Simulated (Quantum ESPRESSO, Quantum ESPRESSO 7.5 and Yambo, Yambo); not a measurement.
**A GW chain in Yambo: CdTe (F-43m)**

Wanted: ground state, empty states, screening and self-energy for CdTe (F-43m).

Calculated with Quantum ESPRESSO 7.5 and Yambo 5.3.0; PBE and many-body steps on it, plane waves.

**Experimental background.**

- Gap 1.32 ± 0.02 eV: direct optical gap from Tauc analysis, 2.5 h deposition; UV-vis diffuse reflectance; film (electrodeposited 2.5 h on FTO, nearly stoichiometric) (“Electrodeposition of CdTe Thin Films for Solar Energy Water Splitting”, 2020, pmc:7177234).

- Gap 1.592 eV: near-band-edge L1 bound-exciton energy extrapolated to 0 K (Varshni), slightly below the true gap; temperature-dependent photoluminescence; 0 K; bulk crystal (vertical Bridgman single crystal) (“Photoluminescence characteristics of Cd1-xMnxTe single crystals grown by the vertical Bridgman method”, 2012, pmc:3275455).

- Gap 1.48 ± 0.02 eV: direct optical gap from Tauc analysis, 1.5 h deposition; UV-vis diffuse reflectance; film (electrodeposited 1.5 h on FTO, Te-rich) (“Electrodeposition of CdTe Thin Films for Solar Energy Water Splitting”, 2020, pmc:7177234).

Report form: the programs' logs are mostly left out.

**1. The starting structure**

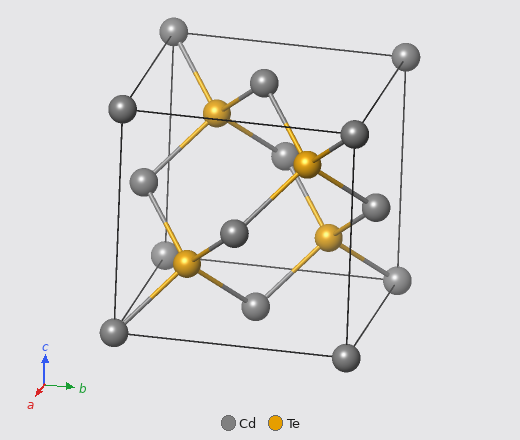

The starting structure, seen slightly off an axis (cadmium grey, tellurium orange). This picture shows the conventional cell, with its axes. Bonds to atoms that aren't drawn are left out. Some periodic images of atoms are drawn too.

The cell and positions come from the Crystallography Open Database and are kept as given unless a step says otherwise. Spin-orbit coupling is left out unless a step names it.

**2. Ground state**

This step: Quantum ESPRESSO 7.5; DFT, PBE, plane waves, norm-conserving pseudopotentials.

The ground-state density comes first.

The input, pw.in:

```
&control
  calculation = 'scf'
  prefix = 'x'
  outdir = 'o'
  pseudo_dir = 'pseudo'
/
&system
  ibrav = 0
  nat = 2
  ntyp = 2
  ecutwfc = 94.0
  nbnd = 27
  force_symmorphic = .true.
/
&electrons
  conv_thr = 1e-10
  electron_maxstep = 80
  mixing_beta = 0.5
/
ATOMIC_SPECIES
  Cd 112.41 Cd.upf
  Te 127.6 Te.upf
CELL_PARAMETERS angstrom
  0.0000000000 3.2400000000 3.2400000000
  3.2400000000 0.0000000000 3.2400000000
  3.2400000000 3.2400000000 0.0000000000
ATOMIC_POSITIONS crystal
  Cd 0.0000000000 0.0000000000 0.0000000000
  Te 0.2500000000 0.2500000000 0.2500000000
K_POINTS automatic
  6 6 6 0 0 0
```

Launch:

```
$ OMP_NUM_THREADS=1 mpirun -n 4 pw.x -nk 4 -in pw.in > pw.out
```

Wall time 18 s (4 MPI ranks of Arm Neoverse V1, shared host); peak memory 0.39 GiB.

Numbers from this step:

* total energy: -12404.6757 eV
* gap: 0.7705 eV
* k of the valence top: 0, 0, 0
* k of the conduction bottom: 0, 0, 0
* least direct gap: 0.7705 eV

The gap is direct, at Γ.

**3. Bands along the symmetry lines**

The cheap functional maps the bands first; the places of the edges decide which points the dearer methods must see.

The input, pw.in:

```
&control
  calculation = 'bands'
  prefix = 'x'
  outdir = 'o'
  pseudo_dir = 'pseudo'
/
&system
  ibrav = 0
  nat = 2
  ntyp = 2
  ecutwfc = 94.0
  nbnd = 28
  force_symmorphic = .true.
/
&electrons
  conv_thr = 1e-9
  electron_maxstep = 80
  diago_full_acc = .true.
  diago_thr_init = 5e-6
/
ATOMIC_SPECIES
  Cd 112.41 Cd.upf
  Te 127.6 Te.upf
CELL_PARAMETERS angstrom
  0.0000000000 3.2400000000 3.2400000000
  3.2400000000 0.0000000000 3.2400000000
  3.2400000000 3.2400000000 0.0000000000
ATOMIC_POSITIONS crystal
  Cd 0.0000000000 0.0000000000 0.0000000000
  Te 0.2500000000 0.2500000000 0.2500000000
K_POINTS crystal
  50
  0.00000000 0.00000000 0.00000000 1
  -0.06250000 -0.06250000 0.00000000 1
  -0.12500000 -0.12500000 0.00000000 1
  -0.18750000 -0.18750000 0.00000000 1
  -0.25000000 -0.25000000 0.00000000 1
  -0.31250000 -0.31250000 0.00000000 1
  -0.37500000 -0.37500000 0.00000000 1
  -0.43750000 -0.43750000 0.00000000 1
  -0.50000000 -0.50000000 0.00000000 1
  -0.48437500 -0.48437500 0.03125000 1
  -0.46875000 -0.46875000 0.06250000 1
  -0.45312500 -0.45312500 0.09375000 1
  -0.43750000 -0.43750000 0.12500000 1
  -0.42187500 -0.42187500 0.15625000 1
  -0.40625000 -0.40625000 0.18750000 1
  -0.39062500 -0.39062500 0.21875000 1
  -0.37500000 -0.37500000 0.25000000 1
  -0.37500000 0.00000000 0.37500000 1
  -0.32812500 0.00000000 0.32812500 1
  -0.28125000 0.00000000 0.28125000 1
  -0.23437500 0.00000000 0.23437500 1
  -0.18750000 0.00000000 0.18750000 1
  -0.14062500 0.00000000 0.14062500 1
  -0.09375000 0.00000000 0.09375000 1
  -0.04687500 0.00000000 0.04687500 1
  0.00000000 0.00000000 0.00000000 1
  0.00000000 0.00000000 0.06250000 1
  0.00000000 0.00000000 0.12500000 1
  0.00000000 0.00000000 0.18750000 1
  0.00000000 0.00000000 0.25000000 1
  0.00000000 0.00000000 0.31250000 1
  0.00000000 0.00000000 0.37500000 1
  0.00000000 0.00000000 0.43750000 1
  0.00000000 0.00000000 0.50000000 1
  -0.06250000 -0.03125000 0.46875000 1
  -0.12500000 -0.06250000 0.43750000 1
  -0.18750000 -0.09375000 0.40625000 1
  -0.25000000 -0.12500000 0.37500000 1
  -0.31250000 -0.15625000 0.34375000 1
  -0.37500000 -0.18750000 0.31250000 1
  -0.43750000 -0.21875000 0.28125000 1
  -0.50000000 -0.25000000 0.25000000 1
  -0.50000000 -0.28125000 0.21875000 1
  -0.50000000 -0.31250000 0.18750000 1
  -0.50000000 -0.34375000 0.15625000 1
  -0.50000000 -0.37500000 0.12500000 1
  -0.50000000 -0.40625000 0.09375000 1
  -0.50000000 -0.43750000 0.06250000 1
  -0.50000000 -0.46875000 0.03125000 1
  -0.50000000 -0.50000000 0.00000000 1
```

Elapsed: 14 s, on 4 MPI ranks; peak memory 0.31 GiB.

Numbers from this step:

```yaml
gap: 0.7705 eV
k_of_the_valence_top: 0, 0, 0
k_of_the_conduction_bottom: 0, 0, 0
least_direct_gap: 0.7705 eV
```

The gap is 0.770 eV, as in the run before at this level.

Electronic bands along the path, in eV, zero at the top of the highest filled band:

| point | band 19 | band 20 | band 21 | band 22 | band 23 | band 24 | band 25 | band 26 |
| --- | --- | --- | --- | --- | --- | --- | --- | --- |
| Γ | -8.02 | 0.00 | 0.00 | 0.00 | 0.77 | 4.62 | 4.62 | 4.62 |
| X | -7.53 | -4.30 | -1.86 | -1.86 | 2.62 | 2.68 | 8.83 | 9.15 |
| U | -7.48 | -4.20 | -2.55 | -1.54 | 2.91 | 4.53 | 7.36 | 7.48 |
| jump to K | -7.48 | -4.20 | -2.55 | -1.54 | 2.91 | 4.53 | 7.36 | 7.48 |
| Γ | -8.02 | 0.00 | 0.00 | 0.00 | 0.77 | 4.62 | 4.62 | 4.62 |
| L | -7.67 | -4.42 | -0.77 | -0.77 | 1.82 | 5.21 | 5.21 | 7.07 |
| W | -7.45 | -4.18 | -2.32 | -2.19 | 4.26 | 4.69 | 5.57 | 6.32 |
| X | -7.53 | -4.30 | -1.86 | -1.86 | 2.62 | 2.68 | 8.83 | 9.15 |

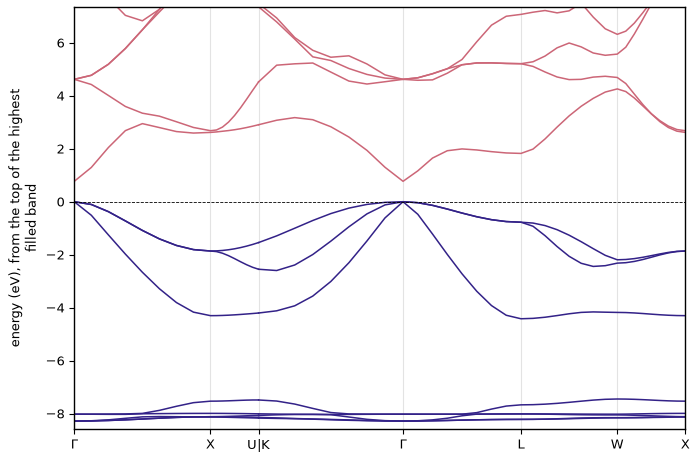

Electronic bands along the path; lines of filled and empty bands in two colours.

**4. Empty states on the mesh, 4×4×4 mesh, 305 bands**

The sums over transitions need many empty states on a uniform mesh; this step solves for them.

The input, pw.in:

```
&control
  calculation = 'nscf'
  prefix = 'x'
  outdir = 'o'
  pseudo_dir = 'pseudo'
/
&system
  ibrav = 0
  nat = 2
  ntyp = 2
  ecutwfc = 94.0
  nbnd = 305
  force_symmorphic = .true.
/
&electrons
  conv_thr = 1e-9
  electron_maxstep = 80
  diago_full_acc = .true.
  diago_thr_init = 5e-6
/
ATOMIC_SPECIES
  Cd 112.41 Cd.upf
  Te 127.6 Te.upf
CELL_PARAMETERS angstrom
  0.0000000000 3.2400000000 3.2400000000
  3.2400000000 0.0000000000 3.2400000000
  3.2400000000 3.2400000000 0.0000000000
ATOMIC_POSITIONS crystal
  Cd 0.0000000000 0.0000000000 0.0000000000
  Te 0.2500000000 0.2500000000 0.2500000000
K_POINTS automatic
  4 4 4 0 0 0
```

Run time: 66 s. Hardware: 4 MPI ranks; peak memory 0.96 GiB.

This step gave:

* gap: 0.7705 eV
* k of the valence top: 0, 0, 0
* k of the conduction bottom: 0, 0, 0
* least direct gap: 0.7705 eV
* k points computed: 8
* lowest point of the top converged band, above the valence top: 137.2128 eV

On this mesh the gap is 0.770 eV.

**5. Conversion and set-up**

This step: Yambo 5.3.0; conversion and set-up on PBE, plane waves, norm-conserving pseudopotentials.

The states are converted to the many-body program's format and the q mesh is built.

Launch:

```
$ (cd o/x.save; p2y > p2y.log; mv SAVE ../..); yambo > setup.log
```

**6. Screening and self-energy, 4×4×4 mesh, 305 bands, screening to 244.9 eV**

Now the one-shot GW correction: screening in the RPA, then the self-energy of the levels asked for.

This step: G0W0 on PBE, plane waves, norm-conserving pseudopotentials.

The input, gw3.in:

```
HF_and_locXC
gw0
dyson
ppa
em1d
rim_cut
RandQpts= 1000000
RandGvec= 1 RL
EXXRLvcs= 94 Ry
VXCRLvcs= 376 Ry
Chimod= "HARTREE"
% BndsRnXp
 1 | 305 |
%
NGsBlkXp= 18 Ry
% LongDrXp
 1 | 1 | 1 |
%
% GbndRnge
 1 | 305 |
%
DysSolver= "n"
ExtendOut
PPAPntXp= 27.21138 eV
% QPkrange
 1 | 1 | 21 | 24 |
%
```

Launch:

```
$ OMP_NUM_THREADS=1 mpirun -n 4 yambo -F gw3.in -J gw3 -C gw3 > gw3.log
```

This step gave:

```yaml
g0w0_gap_on_the_points_computed: 1.563 eV
starting_gap_on_the_mesh: 0.7705 eV
k_of_the_valence_top: 0, 0, 0
k_of_the_conduction_bottom: 0, 0, 0
least_direct_g0w0_gap_on_the_computed_points: 1.563 eV
z_at_the_valence_top: 0.7975
z_at_the_conduction_bottom: 0.8095
```

The gap on the mesh goes from 0.77 eV to 1.56 eV, a correction of +0.79 eV.

Limits: finite bands, cutoff and mesh; no spin-orbit coupling; coarse k mesh. v1 is the top filled band, c1 the lowest empty one. Levels before and after the correction, in eV, zero at the valence-band top of each column:

```csv
,conduction bottom,valence top
Kohn-Sham,0.77,0.00
G0W0,1.56,0.00
```

```
             level  energy (eV)
Kohn-Sham  Γ v2-v1        0.000
Kohn-Sham     Γ c1        0.770
Kohn-Sham     Γ c2        4.620
     G0W0  Γ v2-v1        0.000
     G0W0     Γ c1        1.563
     G0W0     Γ c2        5.366
```

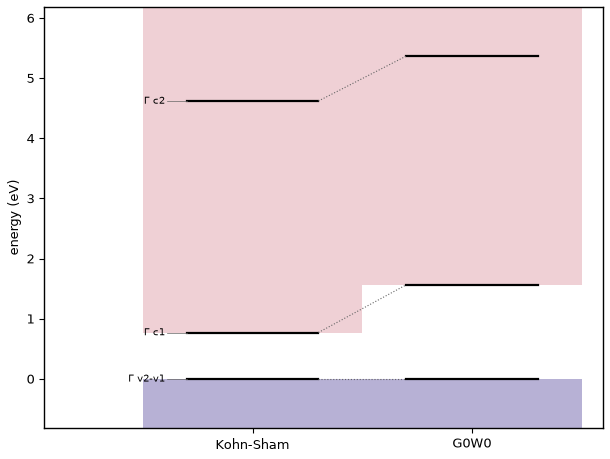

Levels before and after the correction. Shaded: valence and conduction bands.

**7. Where the time went**

Times are wall times on the hardware named with each run, good to a factor of about two.

| step | time | memory (GiB) |
| --- | --- | --- |
| ground state | 18 s | 0.39 |
| bands along the symmetry lines | 14 s | 0.31 |
| empty states on the mesh | 66 s | 0.96 |

**8. What came out**

```
PBE gap              : 0.77 eV, direct
G0W0 gap on the mesh : 1.56 eV
GW settings          : 4×4×4 mesh, 305 bands, screening to 244.9 eV, Godby-Needs plasmon pole
known limits         : not at the basis limit; no spin-orbit coupling; coarse k mesh
```

In words: G0W0 moves the gap on the mesh from 0.77 eV to 1.56 eV (+0.79 eV), with Z of 0.80 and 0.81 at the edges. Only 1 of the mesh's irreducible points was corrected, so a valley elsewhere could overtake. The dearest step here is «screening and self-energy». Against experiment, by G0W0@PBE: the direct gap of 1.56 eV lies +0.24 eV from the measured 1.32 ± 0.02 eV (direct, 2020); the direct gap of 1.56 eV lies −0.03 eV from the measured 1.592 eV (exciton, 0 K, 2012); the direct gap of 1.56 eV lies +0.08 eV from the measured 1.48 ± 0.02 eV (direct, 2020). An exciton line or allowed optical edge lies below the quasiparticle gap by the binding energy; a forbidden edge can push the onset above it. The calculation has static nuclei and no excitons; a measured gap holds zero-point and thermal motion, which mostly lowers it. With atoms this heavy the missing spin-orbit coupling can matter too. Bands and cutoff are finite, so the gap is not at the basis limit. The miss can reach some tenths of an eV and take either sign; the mesh is an error of its own. In the G0W0 run levels were corrected at 1 k point alone, so a gap called «on the mesh» is the least over those, and an edge elsewhere would be missed. The 4×4×4 mesh is coarse for this cell, which bears on the long-range parts of exchange and screening.

[Paths, hosts, dates, memory and timing lines, banners, echoed tables and standing remarks are left out of the program output.]

[Logs are printed without paths, hosts, clocks, repeated set-up lines and the standing remarks that a program may print on its own settings, such as how far it seeks lower states.]

[Runs of the session that timed out or met a known fault of the program may be left out.]

[Hosts, paths, dates, database ids (printed as entryN), source tags and the programs' standing remarks are cut or masked in the printed files.]
